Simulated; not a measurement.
# C₂H₅ClGa radical: one molecule under many settings, part 2 of 2

Gaussian basis; the settings change from run to run. The steps go on from the part before.

## (7) LC-wPBE/cc-pVDZ

Options: atoms shaken by 0.03 Å, the search for lower states set to light.

in.yaml

```yaml
crystal:
  periodic: [false, false, false]
  atoms:
    - {symbol: C, position_ang: [-1.126546, 1.315471, -0.910996]}
    - {symbol: Ga, position_ang: [-0.431504, -0.215538, 0.085451]}
    - {symbol: C, position_ang: [1.382187, -0.816194, 0.534671]}
    - {symbol: Cl, position_ang: [-2.059298, -1.447229, 0.716559]}
    - {symbol: H, position_ang: [-0.475098, 2.130258, -1.305585]}
    - {symbol: H, position_ang: [-2.196466, 1.539338, -1.109364]}
    - {symbol: H, position_ang: [1.516223, -1.768737, 0.206003]}
    - {symbol: H, position_ang: [2.077077, -0.128372, 0.075333]}
    - {symbol: H, position_ang: [1.406465, -0.734749, 1.641747]}
basis:
  gaussian: {orbitals: cc-pVDZ}
magnetization: {spin_polarized: true, initial_magnetization: 1}
hamiltonian: {xc: {name: LC-wPBE}}
scf: {lower_state_search: light}
output: {forces: true}
```

The run is started by

```console
> dft run in.yaml --threads 4 --pin off --events-out ev --progress --plain --max-ram 10444MiB
```

Output, cut to the lines that bear on the results:

```text
Functional definition: LC-wPBE
  name "LC-wPBE"
  cite "Vydrov & Scuseria, J. Chem. Phys. 125, 234109 (2006) doi:10.1063/1.2409292"
  cite "Heyd & Scuseria, J. Chem. Phys. 120, 7274 (2004) doi:10.1063/1.1668634"
  cite "Ernzerhof & Perdew, J. Chem. Phys. 109, 3313 (1998) doi:10.1063/1.476928"
  cite "Perdew, Burke & Ernzerhof, Phys. Rev. Lett. 77, 3865 (1996) doi:10.1103/PhysRevLett.77.3865"
  parent pbe
[...]
1292 factors; their error is unknown
381 factors; integrals over basis functions are off by at most 1.7e-5 eV
[...]
mean field -67043.83637126 eV, -2463.8155426993 hartree, gradient 7.9e-5 eV, S^2 0.754212; 0 other end points of the search recorded, 0 dependent functions left out
[...]
reference -67043.83637126 eV, -2463.8155426995 hartree; 33, 32 occupied and 65, 66 virtual orbitals, 1292 factors
Total energy: -67043.83637126 eV, -2463.8155426995 hartree
Atom 0 at    -1.126546     1.315471    -0.910996 Å, force     0.311863     0.476077    -0.061573 eV/Å
Atom 1 at    -0.431504    -0.215538     0.085451 Å, force     0.056612     0.532261    -0.620193 eV/Å
Atom 2 at     1.382187    -0.816194     0.534671 Å, force    -1.814954     3.539426     1.431213 eV/Å
Atom 3 at    -2.059298    -1.447229     0.716559 Å, force    -0.290752    -0.342669     0.222954 eV/Å
Atom 4 at    -0.475098     2.130258    -1.305585 Å, force    -0.229773    -0.515560     0.220101 eV/Å
Atom 5 at    -2.196466     1.539338    -1.109364 Å, force     0.436413    -0.393579     0.226487 eV/Å
Atom 6 at     1.516223    -1.768737     0.206003 Å, force     0.579906    -3.345866    -0.930615 eV/Å
Atom 7 at     2.077077    -0.128372     0.075333 Å, force     0.600946     0.274864    -0.088523 eV/Å
Atom 8 at     1.406465    -0.734749     1.641747 Å, force     0.349740    -0.224954    -0.399852 eV/Å
Dipole moment:     0.471330     0.341027    -0.145256 e Å
```

Run time: 1.2 s. Hardware: 4 threads of Intel Xeon 6975P-C, shared host.

Largest force 4.227 eV/Å, dipole 2.88 D, ⟨S²⟩ 0.754.

## (8) wB97M-V/aug-pcseg-2

This run has restricted open-shell orbitals, density fitting with def2-universal-jkfit, a point charge of -1.00 e beside it.

in.yaml

```yaml
crystal:
  periodic: [false, false, false]
  atoms:
    - {symbol: C, position_ang: [-1.109938, 1.350917, -0.903561]}
    - {symbol: Ga, position_ang: [-0.475989, -0.181541, 0.074318]}
    - {symbol: C, position_ang: [1.332323, -0.751660, 0.534596]}
    - {symbol: Cl, position_ang: [-2.070528, -1.470935, 0.773541]}
    - {symbol: H, position_ang: [-0.452920, 2.105217, -1.328023]}
    - {symbol: H, position_ang: [-2.167951, 1.526778, -1.073599]}
    - {symbol: H, position_ang: [1.492292, -1.776287, 0.193551]}
    - {symbol: H, position_ang: [2.089891, -0.104343, 0.091779]}
    - {symbol: H, position_ang: [1.451322, -0.744346, 1.620300]}
basis:
  gaussian: {orbitals: aug-pcseg-2, fitting: {mean_field: def2-universal-jkfit}, point_charges: [{charge: -1.00, position_ang: [6.178, 0.087, -0.496]}]}
magnetization: {spin_polarized: false, initial_magnetization: 1}
hamiltonian: {xc: {name: wB97M-V}}
output: {forces: true}
```

The command is unchanged.

Output, cut to the lines that bear on the results:

```text
Functional definition: wB97M-V
  name "wB97M-V"
  cite "Mardirossian & Head-Gordon, J. Chem. Phys. 144, 214110 (2016) doi:10.1063/1.4952647"
  cite "Becke, J. Chem. Phys. 107, 8554 (1997) doi:10.1063/1.475007"
  cite "Vydrov & Van Voorhis, J. Chem. Phys. 133, 244103 (2010) doi:10.1063/1.3521275"
  # Of w^i u^j: cxij and so on, Table III.
[...]
  gx(w, u) = 1 - cx + cx01*u + cx10*w
  gss(w, u) = css00 + css04*u^4 + css10*w + css20*w^2 + css43*w^4*u^3
  gos(w, u) = cos00 + cos10*w + (cos20 + cos21*u)*w^2 + (cos60 + cos61*u)*w^6
[...]
      + integral(e_c_pw_mod_opposite_spin*gos(b97_w_opposite, b97_u_opposite)) + vv10(b, c)
634 factors; integrals over basis functions are off by at most 1.1e0 eV
634 factors; integrals over basis functions are off by at most 1.3e-2 eV
[...]
Total energy: -67053.96212016 eV, -2464.1876571079 hartree
Atom 0 at    -1.109938     1.350917    -0.903561 Å, force    -0.160048     0.099834    -0.061411 eV/Å
Atom 1 at    -0.475989    -0.181541     0.074318 Å, force     0.574166     0.091196    -0.040445 eV/Å
Atom 2 at     1.332323    -0.751660     0.534596 Å, force    -0.122612     0.045536    -0.019783 eV/Å
Atom 3 at    -2.070528    -1.470935     0.773541 Å, force    -0.272866    -0.122383     0.064619 eV/Å
Atom 4 at    -0.452920     2.105217    -1.328023 Å, force    -0.071683    -0.127113     0.069042 eV/Å
Atom 5 at    -2.167951     1.526778    -1.073599 Å, force     0.121866     0.009399     0.000272 eV/Å
Atom 6 at     1.492292    -1.776287     0.193551 Å, force     0.016513     0.116877     0.029698 eV/Å
Atom 7 at     2.089891    -0.104343     0.091779 Å, force    -0.023419    -0.120258     0.064140 eV/Å
Atom 8 at     1.451322    -0.744346     1.620300 Å, force     0.009936    -0.001031    -0.107841 eV/Å
Dipole moment:     0.690354     0.373506    -0.212521 e Å
```

Wall time 13 s (4 threads of Intel Xeon 6975P-C, shared host); peak memory 1.5 GiB.

Largest force 0.583 eV/Å, dipole 3.91 D.

## (9) PBEsol/def2-mTZVP

Options: charge +1, multiplicity 1.

in.yaml, as its differences from that of step 8:

```diff
@@ -13,5 +13,5 @@
 basis:
-  gaussian: {orbitals: aug-pcseg-2, fitting: {mean_field: def2-universal-jkfit}, point_charges: [{charge: -1.00, position_ang: [6.178, 0.087, -0.496]}]}
-magnetization: {spin_polarized: false, initial_magnetization: 1}
-hamiltonian: {xc: {name: wB97M-V}}
+  gaussian: {orbitals: def2-mTZVP}
+total_charge: 1
+hamiltonian: {xc: {name: PBEsol}}
 output: {forces: true}
```

Same command.

Output, cut to the lines that bear on the results:

```text
Functional definition: PBEsol
  name "PBEsol"
  cite "Perdew et al., Phys. Rev. Lett. 100, 136406 (2008) doi:10.1103/PhysRevLett.100.136406"
  cite "Perdew, Burke & Ernzerhof, Phys. Rev. Lett. 77, 3865 (1996) doi:10.1103/PhysRevLett.77.3865"
  parent pbesol
[...]
1192 factors; their error is unknown
[...]
mean field -66963.98233500 eV, -2460.8809609937 hartree, gradient 1.2e-5 eV, S^2 0.000000; 5 other end points of the search recorded, 0 dependent functions left out
[...]
reference -66963.98237597 eV, -2460.8809624993 hartree; 32, 32 occupied and 79, 79 virtual orbitals, 1192 factors
Total energy: -66963.98237597 eV, -2460.8809624993 hartree
Atom 0 at    -1.109938     1.350917    -0.903561 Å, force    -0.476902     0.628273     0.056400 eV/Å
Atom 1 at    -0.475989    -0.181541     0.074318 Å, force     1.107307    -1.556783     1.047324 eV/Å
Atom 2 at     1.332323    -0.751660     0.534596 Å, force    -0.333885     0.236751    -0.352648 eV/Å
Atom 3 at    -2.070528    -1.470935     0.773541 Å, force    -0.140129     0.283011    -0.152337 eV/Å
Atom 4 at    -0.452920     2.105217    -1.328023 Å, force     0.292103     0.402283    -0.330338 eV/Å
Atom 5 at    -2.167951     1.526778    -1.073599 Å, force    -0.563120     0.087942    -0.375373 eV/Å
Atom 6 at     1.492292    -1.776287     0.193551 Å, force     0.017417    -0.306587    -0.115940 eV/Å
Atom 7 at     2.089891    -0.104343     0.091779 Å, force     0.203608     0.195065    -0.165606 eV/Å
Atom 8 at     1.451322    -0.744346     1.620300 Å, force    -0.106399     0.030045     0.388518 eV/Å
Dipole moment:     0.131884     1.005894    -0.603017 e Å
```

Wall time 1.6 s (4 threads of Intel Xeon 6975P-C, shared host).

Largest force 2.179 eV/Å.

## (10) LC-wPBE/cc-pVTZ-DK

Options: restricted open-shell orbitals, density fitting with cc-pVTZ-jkfit, the search for lower states set to off.

in.yaml, as its differences from that of step 9:

```diff
@@ -13,5 +13,6 @@
 basis:
-  gaussian: {orbitals: def2-mTZVP}
-total_charge: 1
-hamiltonian: {xc: {name: PBEsol}}
+  gaussian: {orbitals: cc-pVTZ-DK, fitting: {mean_field: cc-pVTZ-jkfit}}
+magnetization: {spin_polarized: false, initial_magnetization: 1}
+hamiltonian: {xc: {name: LC-wPBE}}
+scf: {lower_state_search: off}
 output: {forces: true}
```

The command is unchanged.

Output, cut to the lines that bear on the results:

```text
Functional definition: LC-wPBE
  name "LC-wPBE"
  cite "Vydrov & Scuseria, J. Chem. Phys. 125, 234109 (2006) doi:10.1063/1.2409292"
  cite "Heyd & Scuseria, J. Chem. Phys. 120, 7274 (2004) doi:10.1063/1.1668634"
  cite "Ernzerhof & Perdew, J. Chem. Phys. 109, 3313 (1998) doi:10.1063/1.476928"
  cite "Perdew, Burke & Ernzerhof, Phys. Rev. Lett. 77, 3865 (1996) doi:10.1103/PhysRevLett.77.3865"
  parent pbe
[...]
636 factors; integrals over basis functions are off by at most 7.0e-1 eV
636 factors; integrals over basis functions are off by at most 2.7e-5 eV
[...]
mean field -67604.31558643 eV, -2484.4127739505 hartree, gradient 2.2e-6 eV, S^2 0.750000; 0 other end points of the search recorded, 0 dependent functions left out
[...]
reference -67604.31558644 eV, -2484.4127739508 hartree; 33, 32 occupied and 174, 175 virtual orbitals, 636 factors
[...]
Atom 0 at    -1.109938     1.350917    -0.903561 Å, force     0.100026    -0.262740     0.166242 eV/Å
Atom 1 at    -0.475989    -0.181541     0.074318 Å, force     0.045788     0.069895    -0.037680 eV/Å
Atom 2 at     1.332323    -0.751660     0.534596 Å, force    -0.343978     0.090269    -0.073275 eV/Å
Atom 3 at    -2.070528    -1.470935     0.773541 Å, force     0.238452     0.187075    -0.100664 eV/Å
Atom 4 at    -0.452920     2.105217    -1.328023 Å, force    -0.036843    -0.084130     0.049308 eV/Å
Atom 5 at    -2.167951     1.526778    -1.073599 Å, force     0.088616    -0.037033     0.028144 eV/Å
Atom 6 at     1.492292    -1.776287     0.193551 Å, force    -0.015856     0.079516     0.023431 eV/Å
Atom 7 at     2.089891    -0.104343     0.091779 Å, force    -0.060977    -0.043722     0.029375 eV/Å
Atom 8 at     1.451322    -0.744346     1.620300 Å, force    -0.015228     0.000871    -0.084881 eV/Å
Dipole moment:     0.448528     0.368860    -0.199521 e Å
Checks for a lower state left out: stability, starts, cluster_reference, orbital_swaps, neighbouring_geometries, increment
```

Run time: 1.6 s. Hardware: 4 threads of Intel Xeon 6975P-C, shared host.

Largest force 0.363 eV/Å, dipole 2.95 D.

## (11) All runs side by side

```csv
level,charge,multiplicity,geometry,functions,energy (eV),time
CAM-B3LYP/aug-cc-pVDZ,0,2,"relaxed, point charge",154,-67058.225,2.9 s
CAM-B3LYP/aug-cc-pVTZ,0,2,shaken,316,-67061.010,9.5 s
SVWN5/cc-pVTZ-DK,-1,1,relaxed,207,-67469.578,1 s
BHLYP/6-31G,0,2,relaxed,70,-67044.084,1.1 s
PBE-QIDH/def2-TZVPP,0,2,shaken,222,-67024.577,11 s
LC-wPBE/cc-pVDZ,0,2,shaken,98,-67043.836,1.2 s
wB97M-V/aug-pcseg-2,0,2,"relaxed, point charge",316,-67053.962,13 s
PBEsol/def2-mTZVP,1,1,relaxed,111,-66963.982,1.6 s
LC-wPBE/cc-pVTZ-DK,0,2,relaxed,207,-67604.316,1.6 s
```

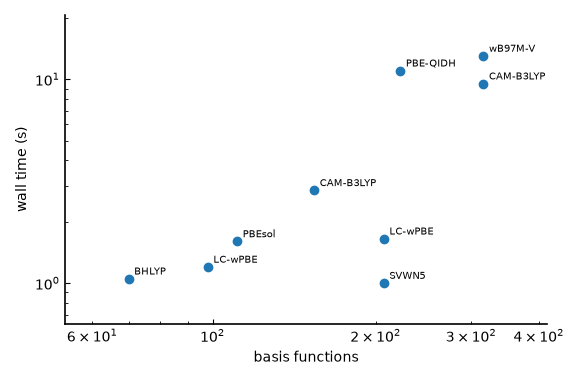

Wall time against the number of basis functions (shared host).

## (12) Results

This closing draws on all 2 parts.

```
                                         quantity                      value
                                             runs                          9
                                         quickest      SVWN5/cc-pVTZ-DK, 1 s
                                          slowest  wB97M-V/aug-pcseg-2, 13 s
spread of total energies, same state and geometry                   560.2 eV
                  dipole, same state and geometry             2.95 to 3.70 D
```

**Reading.** Run time spans a factor of 13, from SVWN5/cc-pVTZ-DK to wB97M-V/aug-pcseg-2. The jobs differ in tasks and options as well as level. The totals spread over 560 eV; they can't be compared across methods or bases. Some of these runs are scalar-relativistic and others not, which shifts the totals of all-electron atoms past neon by several eV an atom and more; core potentials, where a basis has them, take the core out of the total altogether. At the PBE0-D4/def2-TZVP geometry and in the same state, the sound runs without point charges leave forces up to 1.17 eV/Å (BHLYP/6-31G), against 34.5 eV/Å where the atoms were moved.
